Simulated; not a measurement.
# Al₂O₃: electron bands

Al₂O₃ in the hexagonal space group P6̄m2, a = 2.862 Å and c = 8.432 Å. The bands below were computed with r²SCAN (a plane-wave cutoff of 600 eV and 9 × 9 × 4 k-points). Dots are the computed points. Zero is the top of the valence band.

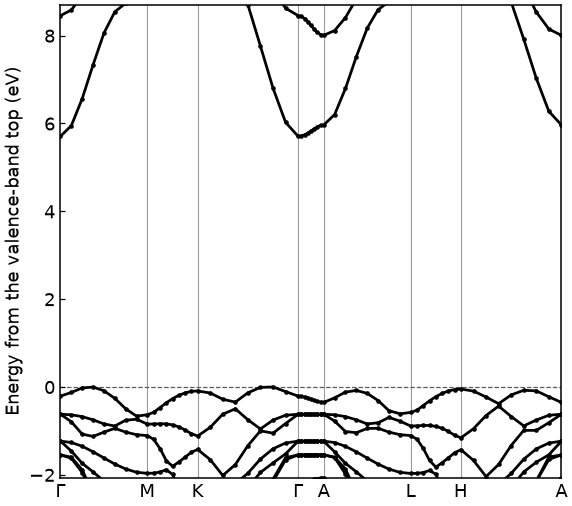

On the lines shown, the highest filled state is between Γ and K (about 25 % of the way from Γ), the lowest empty one at Γ. That makes an indirect gap of 5.71 eV. Vertical transitions start at 5.92 eV, at Γ. Another maximum, between Γ and M (about 38 % of the way from Γ), lies only 3 meV lower. This is not the usual form of Al₂O₃, which has the space group R3̄c.

| point | highest filled (eV) | lowest empty (eV) | difference (eV) |
| --- | --- | --- | --- |
| Γ | −0.21 | 5.71 | 5.92 |
| M | −0.63 | 8.80 | 9.43 |
| K | −0.09 | 10.81 | 10.90 |
| A | −0.35 | 5.97 | 6.32 |
| L | −0.58 | 8.84 | 9.42 |
| H | −0.05 | 10.79 | 10.84 |

Some of these levels lie outside the frame of the plot.

Cost of the run (SCF, dense-mesh levels and bands, from a saved state, r2SCAN, Al2O3, 5 atoms, k-mesh 9×9×4, cutoff 600 eV, dense mesh 18×18×6): 13 s of wall time on 4 threads of Arm Neoverse V1, shared host. The earlier runs whose files it reads are not counted.
